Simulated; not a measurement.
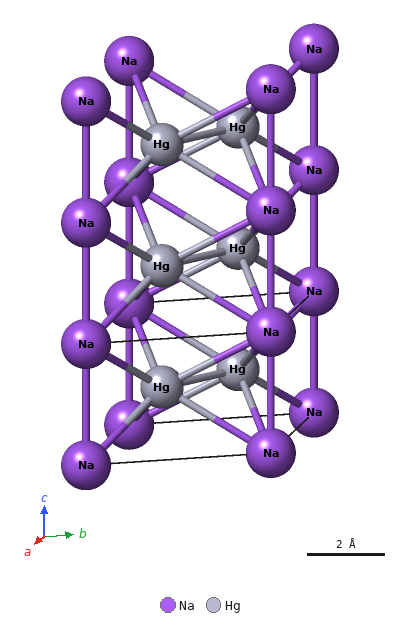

**Figure 1.** The structure as given in the input (ball-and-stick view of the cell of the calculation, repeated 1 × 1 × 3, seen slightly off an axis). An atom can appear more than once, as a periodic image.

## NaHg2: single-point calculation

NaHg2 (P6/mmm, 3 atoms in the cell), computed with DFT PBEsol, scalar-relativistic, plane waves, PAW, no spin polarisation.

The structure derives from an entry of the Crystallography Open Database.

## Input file
```yaml
crystal:
  lattice:
    - [5.0289992398, 0.0, 0.0]
    - [-2.5144996199, 4.3552410973, 0.0]
    - [0.0, 0.0, 3.2304]
  atoms:
    - { symbol: Na, position: [0.0, 0.0, 0.0] }
    - { symbol: Hg, position: [0.3333333333, 0.6666666667, 0.5] }
    - { symbol: Hg, position: [0.6666666667, 0.3333333333, 0.5] }
basis:
  ecutwfc: 420
kpoints:
  mp_grid: { grid: [6, 6, 6] }
hamiltonian:
  xc: pbesol
scf:
  occupations: { method: gaussian, width: 0.1 }
output:
  forces: true
  stress: true
  eigenvalues: true
```

Hardware: 1 thread of Arm Neoverse V1, 24 GiB of memory available, shared host.

Command:
```bash
dft run input.yaml --threads 1 --pin off --max-ram 2560MiB --backend cpu --events-out ev --progress --plain --runs-dir out
```

## Log
```
Engine: dft, aarch64-unknown-linux-gnu
Pseudopotentials: kind: paw
Pseudopotential: Na, paw, valence charge 9, recommended cutoff 420 eV (normal), Na.paw
Pseudopotential: Hg, paw, valence charge 20, recommended cutoff 420 eV (normal), Hg.paw
Functional definition: PBEsol
  exchange = pbesol_x
  correlation = pbesol_c
Crystal: 3 atoms, lattice volume = 70.754 Å³
Basis set: ecut = 420 eV, 1385 PW (Γ), exchange–correlation on 72×72×48 points (8 copies of the dense FFT grid, shifted against one another)
Bands: 30, of which v1, the nominal top of the filled ones, is band 25 counted from 1 (24 counted from 0)
Symmetry: 24 space group operations
Space group: P6/mmm (ITA 191), of the structure as read, at distance tolerance 4.1e-5 Å
k-points: 28 of 216
Non-local potential: Na, projectors of the file, l = 0: 3, l = 1: 2, l = 2: 1
Non-local potential: Hg, projectors of the file, l = 0: 3, l = 1: 2, l = 2: 2, l = 3: 1
PAW form: soft (Blöchl's): semilocal exchange-correlation on the pseudo side does not see the compensation charge
PAW frozen core: Na, regenerated for the run's functional, and the local potential with it (the file was generated under x = pbe(κ = 0.804, μ = 0.2195149727645171), c = pbe(β = 0.06672455060314922))
PAW frozen core: Hg, regenerated for the run's functional, and the local potential with it (the file was generated under x = pbe(κ = 0.804, μ = 0.2195149727645171), c = pbe(β = 0.06672455060314922))
PAW one-centre angular grid: Na, 110 points (default); XC on 64 Gauss nodes
PAW one-centre angular grid: Hg, 590 points (default); XC on 64 Gauss nodes
Initial density: superposition of atomic densities (neutral atoms: chi_scale 0, normalization atom), corrected by the library's trained network
Initial wavefunctions: pseudopotential atomic-orbital guess
Functional: x = pbesol(κ = 0.804, μ = 0.12345679012345678), c = pbesol(β = 0.046)
SCF iter   1: F=—  HF=-28812.713149 eV  |F-HF|=—  |Δ(HF+E_count)|=         —  Δρ=3.84e-3  dr2=1.13e-2  ethr=1.77e-3  ⟨swp⟩=6.0  Hψ=3222  notcnv=0
preconditioner: auto → Kerker (q_TF=auto, 2.566 Å⁻¹)  [metal: Δε(μ)=0.086 eV  Ē_g=14.532 eV  σ=0.100 eV  W_gap=0.46  n_scr=26 (ndim 8)  ℏωp=24.6 eV  f_vac=0.005  D(μ)=1.24/eV (n_scr^D=6)]
SCF iter   2: F=—  HF=-28812.711148 eV  |F-HF|=—  |Δ(HF+E_count)|=   2.00e-3  Δρ=1.76e-3  dr2=3.74e-3  ethr=2.31e-5  ⟨swp⟩=2.6  Hψ=1473  notcnv=0
SCF iter   3: F=—  HF=-28812.710239 eV  |F-HF|=—  |Δ(HF+E_count)|=   9.09e-4  Δρ=7.57e-4  dr2=1.21e-3  ethr=7.63e-6  ⟨swp⟩=2.5  Hψ=1230  notcnv=0  defer=1
SCF iter   4: F=—  HF=-28812.709854 eV  |F-HF|=—  |Δ(HF+E_count)|=   3.85e-4  Δρ=2.80e-4  dr2=1.28e-4  ethr=2.47e-6  ⟨swp⟩=2.0  Hψ=903  notcnv=0  defer=1
SCF iter   5: F=—  HF=-28812.709817 eV  |F-HF|=—  |Δ(HF+E_count)|=   3.76e-5  Δρ=9.26e-5  dr2=1.10e-5  ethr=2.62e-7  ⟨swp⟩=2.2  Hψ=1228  notcnv=0  defer=1
SCF iter   6: F=—  HF=-28812.709828 eV  |F-HF|=—  |Δ(HF+E_count)|=   1.16e-5  Δρ=3.74e-5  dr2=1.44e-6  ethr=2.25e-8  ⟨swp⟩=2.0  Hψ=1247  notcnv=0  defer=1
SCF iter   7: F=—  HF=-28812.709828 eV  |F-HF|=—  |Δ(HF+E_count)|=   3.88e-7  Δρ=1.63e-5  dr2=2.85e-7  ethr=2.93e-9  ⟨swp⟩=2.4  Hψ=1355  notcnv=0  defer=1
SCF iter   8: F=-28812.709828 eV  HF=-28812.709828 eV  |F-HF|=1.61e-9  |Δ(HF+E_count)|=   8.81e-8  Δρ=3.67e-6  dr2=1.04e-8  ethr=2.04e-10  ⟨swp⟩=7.9  Hψ=3142  notcnv=0
SCF 1 converged in 8 iterations: F = -28812.709828 eV  dr2 = 1.04e-8
  greatest PAW one-centre occupation: 1.000 electrons in one spin orbital (limit 2), on the Hg atom at site 2 (counted from 0), in its partial waves of l = 0
```

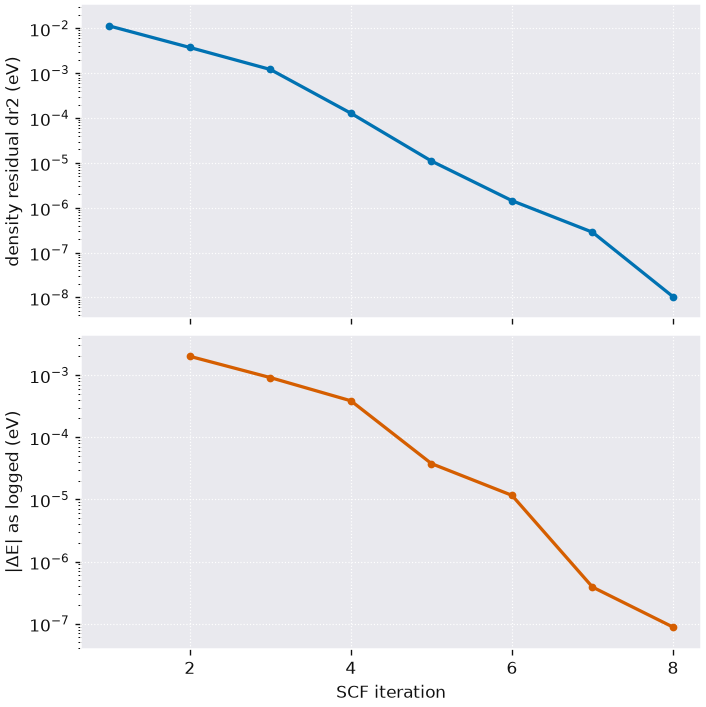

**Figure 2.** Convergence of the self-consistent field: density residual dr2 and size of the energy change against the SCF iteration. The residual falls at every step.

```
SCF converged after 8 iterations
Free energy (F): -28812.709828 eV
Harris-Foulkes:  -28812.709828 eV  (|F-HF|=1.61e-9)
Internal energy: -28812.703363 eV  (E = F + TS)
E sigma→0 (E₀):  -28812.706596 eV
Entropy (-TS):   -0.006465 eV (-2.155 meV/atom)
Fermi energy:    11.105443 eV
--- Per-component energies (eV) ---
  E_band       = -1085.877364
  E_kinetic    = 1330.019836
  E_local      = -6888.194237  (includes V_loc(G=0)·N_el)
  E_nonlocal   = 266.163370
  E_hartree    = 2853.652893
  E_xc         = -477.428212
  E_vxc        = -574.532929  (∫ρ·V_xc dr)
  E_paw        = -19854.204080  (= ΣΔE_a)
  E_vpaw       = -926.647820  (= ΣTr[D̂ρ^β])
  E_aug_tail   = 0.001756  (compensation charges beyond the density's cutoff)
  E_ewald      = -6043.426686
  E_core_change = 0.711996  (= ΣΔE_core)
  E_smearing   = -0.006465  (= −TS)
  E_closure    = 0.000000  (closes the sum)
  Σ components = -28812.709828   (vs F -28812.709828, Δ=0.00e0)
--- Forces (eV/Å), atoms counted from 1 ---
  atom   1  Na    -0.00000000     0.00000000     0.00000000
  atom   2  Hg    -0.00000000    -0.00000000     0.00000000
  atom   3  Hg    -0.00000000     0.00000000     0.00000000
  max |Σ_I F_I| component: 7.40e-17 eV/Å
--- Stress (GPa, compression-positive) ---
        0.553923      -0.000000       0.000000
        0.000000       0.553923       0.000000
        0.000000       0.000000      -1.386405
  P = ⅓ Tr σ = -0.0929 GPa (-0.929 kbar)
--- Band table (eV; the first three rows and the last of 28) ---
  k-point 0: bands = ["-104.0282", "-104.0249", "-52.4367", "-52.4367", "-52.3864", "-52.3864", "-52.3772", "-52.3688", "-41.0895", "-13.1674", "-13.1674", "-13.1664", "2.8160", "3.2691", "3.7860", "3.7860", "3.8265", "4.0912", "4.0912", "4.2179", "4.2179", "4.7960", "4.7960", "11.0667", "12.3563", "12.3563", "14.8907", "14.8907", "15.1147", "18.5962"]
  k-point 1: bands = ["-104.0281", "-104.0248", "-52.4363", "-52.4363", "-52.3861", "-52.3861", "-52.3816", "-52.3731", "-41.0883", "-13.1870", "-13.1650", "-13.1650", "2.9857", "3.7411", "3.7869", "3.7869", "4.0550", "4.0550", "4.1164", "4.1164", "4.1687", "4.6885", "4.6885", "11.3368", "12.9122", "12.9122", "15.2714", "15.2714", "15.3653", "15.5596"]
  k-point 2: bands = ["-104.0280", "-104.0246", "-52.4357", "-52.4357", "-52.3905", "-52.3855", "-52.3855", "-52.3817", "-41.0859", "-13.2279", "-13.1600", "-13.1600", "3.1875", "3.6613", "3.6613", "3.8914", "3.8914", "4.1757", "4.1757", "4.4746", "4.4746", "4.9087", "5.3192", "11.5805", "12.3295", "14.2490", "14.2490", "16.3332", "16.3332", "16.4471"]
  k-point 27: bands = ["-104.0262", "-104.0262", "-52.4397", "-52.4103", "-52.4103", "-52.3905", "-52.3905", "-52.3809", "-41.0847", "-13.2476", "-13.1583", "-13.1583", "3.2091", "3.3251", "3.6064", "3.6064", "3.8619", "3.8619", "4.5363", "4.9902", "4.9902", "5.2162", "8.7861", "8.7861", "11.2393", "11.5282", "11.5282", "15.6288", "18.9493", "18.9493"]
```

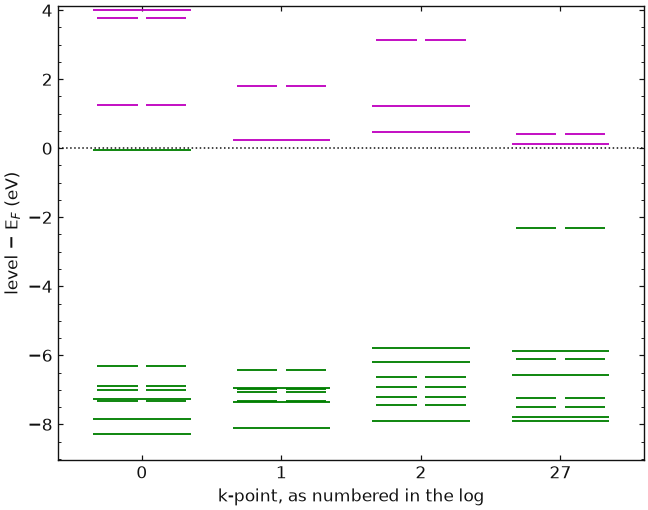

**Figure 3.** Kohn–Sham levels near the Fermi level (dotted) at the few k-points that the log prints; levels within 0.02 eV of each other stand side by side. The system is metallic on the full mesh.

## Results in brief

- outcome: converged
- space group (tolerance 0.01 Å): P6/mmm (191)
- electrons treated: 49
- free energy: −28812.7098 eV
- Fermi energy: 11.105 eV
- gap on the k-point mesh: none (metallic)
- pressure: −0.09 GPa
- largest force (length of the vector): under 0.001 eV/Å
- wall time: 3.4 s
- peak memory: 0.34 GiB

Spin–orbit coupling is left out, which matters for Hg.
